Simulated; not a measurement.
## Geometry relaxation of CH$_{7}$ClSi

CH$_{7}$ClSi, computed with RKS PBE0-D4/def2-SVP.

The input holds or restrains some coordinates. Figures and captions count atoms from 1; the log counts them from 0 in places.

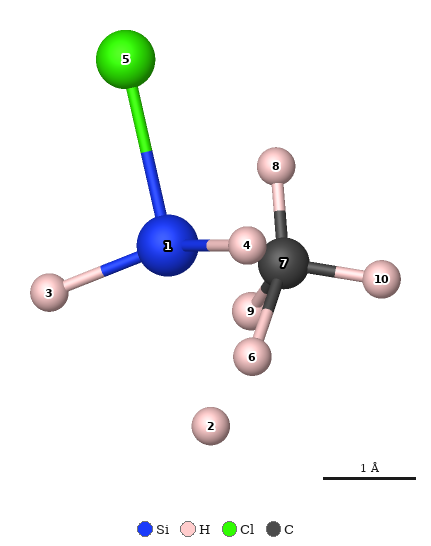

The structure as given in the input (ball-and-stick view, seen at a tilt; atoms are numbered from 1 in the order of the input). Bond lengths as drawn: Cl–Si 2.08 Å, C–H 1.09 to 1.34 Å and H–Si 1.44 Å.

## Results in brief

| quantity | value |
| --- | --- |
| outcome | converged under the restraints of the input |
| total energy | −21533.3457 eV |
| mean-field energy | −21533.1775 eV |
| dispersion energy | −0.1682 eV |
| SCF solution under orbital rotations | stable |
| largest force (length of the vector) at the end, held atoms and coordinates included | 2.801 eV/Å |
| dipole moment | 2.11 D |
| hardware | 4 threads of Arm Neoverse V2, 23 GiB of memory available, shared host |
| wall time | 6.5 s (CPU time 20 s) |
| peak memory | 0.16 GiB |

## Input file
```yaml
crystal:
  periodic: [false, false, false]
  atoms:
    - {symbol: Si, position_ang: [-0.846800, 0.579200, -0.068700]}
    - {symbol: H, position_ang: [-1.246600, -1.296800, -0.708700]}
    - {symbol: H, position_ang: [-0.975700, 0.870900, -1.475500]}
    - {symbol: H, position_ang: [-1.666300, 0.160300, 1.042200]}
    - {symbol: Cl, position_ang: [-0.392000, 2.494300, 0.596200]}
    - {symbol: H, position_ang: [-0.104600, -0.998600, -0.311600]}
    - {symbol: C, position_ang: [1.011400, -0.419300, 0.159500]}
    - {symbol: H, position_ang: [1.499100, 0.474100, 0.539500]}
    - {symbol: H, position_ang: [1.589000, -0.702000, -0.718700]}
    - {symbol: H, position_ang: [1.132600, -1.162100, 0.945600]}
basis:
  gaussian: {orbitals: def2-SVP}
hamiltonian: {xc: pbe0, dispersion: d4}
relax: {f_tol: 0.04, max_steps: 150, escape_saddle: false, constraints: [{distance: [0, 6]}, {distance: [1, 5]}, {distance: [0, 1]}, {distance: [5, 6]}]}
```

Command:
```bash
dft run in.yaml --threads 4 --pin off --events-out ev --progress --plain --max-ram 9574MiB
```

## What the program printed
```
Functional definition: PBE0
  name "PBE0"
  cite "Adamo & Barone, J. Chem. Phys. 110, 6158 (1999) doi:10.1063/1.478522"
  cite "Perdew, Burke & Ernzerhof, Phys. Rev. Lett. 77, 3865 (1996) doi:10.1103/PhysRevLett.77.3865"
  parent pbe
  parameter a = 0.25
  parameter kappa = 0.804
  parameter beta = 0.06672455060314922
  exchange = (1 - a)*pbe_x(kappa = kappa, mu = beta*pi^2/3) + a*exact_x
  correlation = pbe_c(beta = beta)
895 factors; integrals over basis functions are off by at most 5.2e-4 eV
mean field evaluation 1: about -21529.7940 eV, gradient 3.7e1 eV
mean field evaluation 2: about -21528.5040 eV, gradient 4.1e1 eV
mean field evaluation 4: about -21533.0570 eV, gradient 8.8e-1 eV
mean field evaluation 8: about -21533.0687 eV, gradient 9.9e-3 eV
mean field -21533.06872928 eV, -791.3256801628 hartree, gradient 1.6e-5 eV, S^2 0.000000; 0 other end points of the search recorded, 0 dependent functions left out
the calculation of the forces begins
reference -21533.06875432 eV, -791.3256810831 hartree; 22, 22 occupied and 63, 63 virtual orbitals, 895 factors
relax step   1: F+E_penalty+E_count = -21533.23786340 eV  Δ(F+E_penalty+E_count) = +0.000e0 eV  max|allowed force component| = 8.907e-1 eV/Å  Δτ_max = 0.0000 Å  (24 SCF iters, accepted)
  distance Si 0 - C 6 held at 2.121788 Å   reaction = +1.3863e0 eV/Å
  distance H 1 - H 5 held at 1.245301 Å   reaction = +1.2835e0 eV/Å
  distance Si 0 - H 1 held at 2.022082 Å   reaction = +5.8574e-1 eV/Å
  distance H 5 - C 6 held at 1.342751 Å   reaction = -1.1110e0 eV/Å
these checks for a lower state are left out or cut short: starts, cluster_reference, orbital_swaps, neighbouring_geometries, increment
895 factors; integrals over basis functions are off by at most 6.2e-4 eV
mean field evaluation 16: about -21533.0893 eV, gradient 5.2e0 eV
mean field -21533.15448807 eV, -791.3288317403 hartree, gradient 1.1e-5 eV, S^2 0.000000; 0 other end points of the search recorded, 0 dependent functions left out
the calculation of the forces begins
reference -21533.15451330 eV, -791.3288326672 hartree; 22, 22 occupied and 63, 63 virtual orbitals, 895 factors
relax step   2: F+E_penalty+E_count = -21533.32244826 eV  Δ(F+E_penalty+E_count) = -8.458e-2 eV  max|allowed force component| = 1.868e-1 eV/Å  Δτ_max = 0.1043 Å  (27 SCF iters, accepted)
  distance Si 0 - C 6 held at 2.121788 Å   reaction = +1.1348e0 eV/Å
  distance H 1 - H 5 held at 1.245301 Å   reaction = +1.5149e0 eV/Å
  distance Si 0 - H 1 held at 2.022082 Å   reaction = +3.3547e-1 eV/Å
  distance H 5 - C 6 held at 1.342751 Å   reaction = -1.2233e0 eV/Å
these checks for a lower state are left out or cut short: starts, cluster_reference, orbital_swaps, neighbouring_geometries, increment
895 factors; integrals over basis functions are off by at most 5.9e-4 eV
mean field -21533.17383145 eV, -791.3295425964 hartree, gradient 4.1e-5 eV, S^2 0.000000; 0 other end points of the search recorded, 0 dependent functions left out
the calculation of the forces begins
reference -21533.17385665 eV, -791.3295435223 hartree; 22, 22 occupied and 63, 63 virtual orbitals, 895 factors
relax step   3: F+E_penalty+E_count = -21533.34168963 eV  Δ(F+E_penalty+E_count) = -1.924e-2 eV  max|allowed force component| = 5.816e-2 eV/Å  Δτ_max = 0.0509 Å  (25 SCF iters, accepted)
  distance Si 0 - C 6 held at 2.121788 Å   reaction = +1.0544e0 eV/Å
  distance H 1 - H 5 held at 1.245301 Å   reaction = +1.5303e0 eV/Å
  distance Si 0 - H 1 held at 2.022082 Å   reaction = +3.4371e-1 eV/Å
  distance H 5 - C 6 held at 1.342751 Å   reaction = -1.2391e0 eV/Å
these checks for a lower state are left out or cut short: starts, cluster_reference, orbital_swaps, neighbouring_geometries, increment
895 factors; integrals over basis functions are off by at most 5.8e-4 eV
mean field evaluation 32: about -21533.1765 eV, gradient 4.1e-5 eV
mean field -21533.17651907 eV, -791.3296413645 hartree, gradient 4.1e-5 eV, S^2 0.000000; 0 other end points of the search recorded, 0 dependent functions left out
the calculation of the forces begins
reference -21533.17654425 eV, -791.3296422899 hartree; 22, 22 occupied and 63, 63 virtual orbitals, 895 factors
relax step   4: F+E_penalty+E_count = -21533.34457777 eV  Δ(F+E_penalty+E_count) = -2.888e-3 eV  max|allowed force component| = 4.189e-2 eV/Å  Δτ_max = 0.0211 Å  (25 SCF iters, accepted)
  distance Si 0 - C 6 held at 2.121788 Å   reaction = +1.0477e0 eV/Å
  distance H 1 - H 5 held at 1.245301 Å   reaction = +1.5709e0 eV/Å
  distance Si 0 - H 1 held at 2.022082 Å   reaction = +3.0764e-1 eV/Å
  distance H 5 - C 6 held at 1.342751 Å   reaction = -1.2261e0 eV/Å
these checks for a lower state are left out or cut short: starts, cluster_reference, orbital_swaps, neighbouring_geometries, increment
895 factors; integrals over basis functions are off by at most 5.7e-4 eV
mean field -21533.17685525 eV, -791.3296537190 hartree, gradient 4.2e-5 eV, S^2 0.000000; 0 other end points of the search recorded, 0 dependent functions left out
the calculation of the forces begins
reference -21533.17688043 eV, -791.3296546443 hartree; 22, 22 occupied and 63, 63 virtual orbitals, 895 factors
relax step   5: F+E_penalty+E_count = -21533.34509148 eV  Δ(F+E_penalty+E_count) = -5.137e-4 eV  max|allowed force component| = 4.152e-2 eV/Å  Δτ_max = 0.0252 Å  (25 SCF iters, accepted)
  distance Si 0 - C 6 held at 2.121788 Å   reaction = +1.0378e0 eV/Å
  distance H 1 - H 5 held at 1.245301 Å   reaction = +1.6070e0 eV/Å
  distance Si 0 - H 1 held at 2.022082 Å   reaction = +2.7826e-1 eV/Å
  distance H 5 - C 6 held at 1.342751 Å   reaction = -1.2061e0 eV/Å
these checks for a lower state are left out or cut short: starts, cluster_reference, orbital_swaps, neighbouring_geometries, increment
895 factors; integrals over basis functions are off by at most 5.7e-4 eV
mean field -21533.17747143 eV, -791.3296763631 hartree, gradient 2.5e-5 eV, S^2 0.000000; 0 other end points of the search recorded, 0 dependent functions left out
the calculation of the forces begins
reference -21533.17749661 eV, -791.3296772885 hartree; 22, 22 occupied and 63, 63 virtual orbitals, 895 factors
relax step   6: F+E_penalty+E_count = -21533.34566460 eV  Δ(F+E_penalty+E_count) = -5.731e-4 eV  max|allowed force component| = 8.275e-3 eV/Å  Δτ_max = 0.0131 Å  (21 SCF iters, accepted)
```

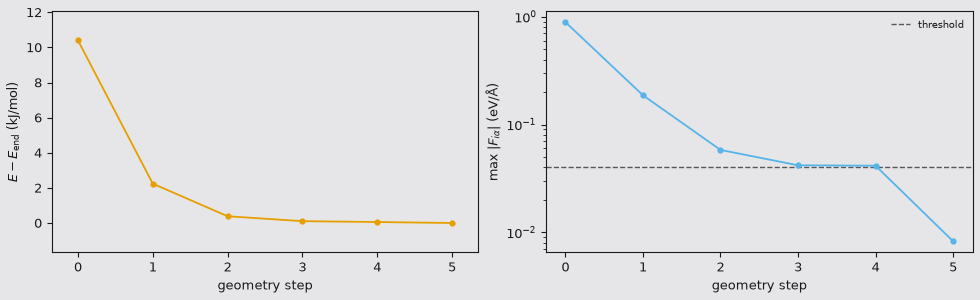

Progress of the restrained relaxation, step by step (the first geometry is step 0 here and step 1 in the log).

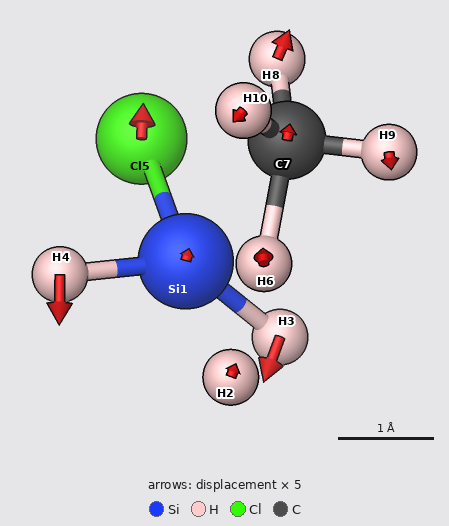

The starting structure with the displacements as red arrows, magnified 5 times (ball-and-stick view, seen at a tilt). The two geometries are laid on each other by the best rigid fit. The largest moves after the best rigid fit, 0.11 Å, are those of H3 and H4. Largest moves by element: H 0.11 Å, Cl 0.08 Å, C 0.04 Å, Si 0.03 Å. Among the contacts that change: Si1–Cl5 2.078 → 2.127 Å, Si1–H3 1.442 → 1.476 Å, C7–H10 1.088 → 1.100 Å. Among the angles that change: H3–Si1–H4 139.4° → 129.3°, H3–Si1–Cl5 98.4° → 102.0°, H6–C7–H9 92.6° → 89.2°. After 5 geometry steps the energy has fallen by 10.4 kJ/mol. Largest force component left free by the constraints: 0.89 eV/Å at the start, 0.0083 eV/Å at the end. (Atoms are counted from 1 in the order of the input.)

```
  distance Si 0 - C 6 held at 2.121788 Å   reaction = +1.0324e0 eV/Å
  distance H 1 - H 5 held at 1.245301 Å   reaction = +1.6095e0 eV/Å
  distance Si 0 - H 1 held at 2.022082 Å   reaction = +2.8417e-1 eV/Å
  distance H 5 - C 6 held at 1.342751 Å   reaction = -1.2004e0 eV/Å
895 factors; integrals over basis functions are off by at most 5.7e-4 eV
mean field -21533.17747143 eV, -791.3296763631 hartree, gradient 2.5e-5 eV, S^2 0.000000; 1 other end points of the search recorded, 0 dependent functions left out
the calculation of the forces begins
reference -21533.17749661 eV, -791.3296772885 hartree; 22, 22 occupied and 63, 63 virtual orbitals, 895 factors
Total energy: -21533.34568978 eV, -791.3358582735 hartree
Atom 0 at    -0.820443     0.586008    -0.059053 Å, force     0.844749    -0.744648     0.021602 eV/Å
Atom 1 at    -1.214900    -1.290523    -0.700809 Å, force     1.517801     0.686258     0.611975 eV/Å
Atom 2 at    -1.068355     0.819560    -1.495025 Å, force     0.002779     0.001253    -0.000159 eV/Å
Atom 3 at    -1.750055     0.114906     0.985890 Å, force     0.001814    -0.000482     0.000515 eV/Å
Atom 4 at    -0.335898     2.539222     0.629179 Å, force     0.004461     0.003553     0.002586 eV/Å
Atom 5 at    -0.083315    -0.961989    -0.297874 Å, force    -2.466584    -0.933300    -0.943666 eV/Å
Atom 6 at     1.042757    -0.402255     0.172910 Å, force     0.096209     0.985876     0.306401 eV/Å
Atom 7 at     1.564166     0.492120     0.553740 Å, force    -0.001425     0.002492     0.000254 eV/Å
Atom 8 at     1.564411    -0.721137    -0.741836 Å, force     0.000875    -0.000913    -0.000226 eV/Å
Atom 9 at     1.101732    -1.175912     0.952679 Å, force    -0.000679    -0.000088     0.000720 eV/Å
Dipole moment:     0.286374    -0.333093    -0.016590 e Å
```

## Trajectory as extended XYZ (Å, eV, eV/Å), 6 frames, from step=1 to step=6
```
10
Properties=species:S:1:pos:R:3:forces:R:3 step=1 energy=-21533.23786
Si   -0.8468    0.5792   -0.0687    1.3939  -1.3853  -0.0087
H    -1.2466   -1.2968   -0.7087    1.3078   0.7395   0.5686
H    -0.9757    0.8709   -1.4755   -0.2332  -0.1186  -0.7215
H    -1.6663    0.1603    1.0422   -0.5278  -0.4238   0.3564
Cl   -0.3920    2.4943    0.5962    0.2190   0.8907   0.3127
H    -0.1046   -0.9986   -0.3116   -2.1971  -0.5576  -0.7598
C     1.0114   -0.4193    0.1595   -0.0646   0.7988   0.2064
H     1.4991    0.4741    0.5395    0.1787   0.5803   0.2090
H     1.5890   -0.7020   -0.7187    0.0578  -0.1637  -0.4358
H     1.1326   -1.1621    0.9456   -0.1346  -0.3605   0.2727
10
Properties=species:S:1:pos:R:3:forces:R:3 step=2 energy=-21533.32245
Si   -0.8218    0.6102   -0.0536    0.9857  -0.9248   0.0164
H    -1.2499   -1.2583   -0.6971    1.5395   0.6150   0.5900
H    -0.9990    0.7754   -1.5068   -0.1032   0.1868   0.0026
H    -1.6887    0.0651    1.0058   -0.1119   0.1799   0.0392
Cl   -0.3675    2.5740    0.6261   -0.0485  -0.0904  -0.0394
H    -0.1110   -0.9490   -0.2994   -2.3248  -0.9851  -0.9130
C     1.0264   -0.4084    0.1665    0.1192   0.9715   0.3053
H     1.5437    0.4824    0.5537    0.0460   0.1183   0.0453
H     1.5652   -0.7127   -0.7415   -0.0405  -0.0246  -0.0622
H     1.1027   -1.1788    0.9460   -0.0616  -0.0466   0.0158
10
Properties=species:S:1:pos:R:3:forces:R:3 step=3 energy=-21533.34169
Si   -0.8179    0.5939   -0.0565    0.8266  -0.8401  -0.0131
H    -1.2303   -1.2780   -0.7005    1.5058   0.6571   0.6070
H    -1.0280    0.8161   -1.5026   -0.0350   0.0057   0.0569
H    -1.7174    0.1068    1.0105   -0.0041   0.0349  -0.0582
Cl   -0.3722    2.5593    0.6207    0.0354  -0.0233   0.0038
H    -0.0931   -0.9677   -0.2989   -2.4214  -0.8697  -0.9165
C     1.0366   -0.4123    0.1683    0.1276   1.0555   0.3340
H     1.5500    0.4855    0.5553    0.0104  -0.0158  -0.0009
H     1.5679   -0.7186   -0.7452   -0.0257  -0.0044   0.0018
H     1.1045   -1.1850    0.9485   -0.0196   0.0001  -0.0149
10
Properties=species:S:1:pos:R:3:forces:R:3 step=4 energy=-21533.34458
Si   -0.8201    0.5881   -0.0599    0.8436  -0.7763   0.0234
H    -1.2225   -1.2892   -0.6945    1.5155   0.6917   0.5878
H    -1.0464    0.8217   -1.5010   -0.0237  -0.0201   0.0331
H    -1.7336    0.1140    1.0000   -0.0007   0.0095  -0.0419
Cl   -0.3547    2.5476    0.6220    0.0232   0.0018   0.0054
H    -0.0870   -0.9652   -0.2988   -2.4527  -0.9047  -0.9122
C     1.0400   -0.4063    0.1706    0.1140   1.0337   0.3223
H     1.5590    0.4874    0.5606   -0.0190  -0.0284  -0.0149
H     1.5651   -0.7142   -0.7461   -0.0019  -0.0074   0.0107
H     1.1003   -1.1839    0.9468    0.0017   0.0002  -0.0139
10
Properties=species:S:1:pos:R:3:forces:R:3 step=5 energy=-21533.34509
Si   -0.8226    0.5837   -0.0577    0.8732  -0.7208  -0.0072
H    -1.2101   -1.2896   -0.7130    1.4943   0.6761   0.6758
H    -1.0702    0.8168   -1.4942   -0.0001   0.0037   0.0101
H    -1.7502    0.1192    0.9925    0.0003  -0.0171  -0.0165
Cl   -0.3326    2.5383    0.6251   -0.0042   0.0018   0.0073
H    -0.0843   -0.9648   -0.2913   -2.4565  -0.9124  -0.9846
C     1.0424   -0.4014    0.1737    0.0999   0.9893   0.3153
H     1.5644    0.4927    0.5568   -0.0209  -0.0213  -0.0061
H     1.5616   -0.7177   -0.7434    0.0008  -0.0008   0.0073
H     1.1017   -1.1774    0.9514    0.0133   0.0015  -0.0016
10
Properties=species:S:1:pos:R:3:forces:R:3 step=6 energy=-21533.34567
Si   -0.8204    0.5860   -0.0591    0.8447  -0.7446   0.0216
H    -1.2149   -1.2905   -0.7008    1.5178   0.6863   0.6120
H    -1.0684    0.8196   -1.4950    0.0028   0.0013  -0.0002
H    -1.7501    0.1149    0.9859    0.0018  -0.0005   0.0005
Cl   -0.3359    2.5392    0.6292    0.0045   0.0036   0.0026
H    -0.0833   -0.9620   -0.2979   -2.4666  -0.9333  -0.9437
C     1.0428   -0.4023    0.1729    0.0962   0.9859   0.3064
H     1.5642    0.4921    0.5537   -0.0014   0.0025   0.0003
H     1.5644   -0.7211   -0.7418    0.0009  -0.0009  -0.0002
H     1.1017   -1.1759    0.9527   -0.0007  -0.0001   0.0007
```
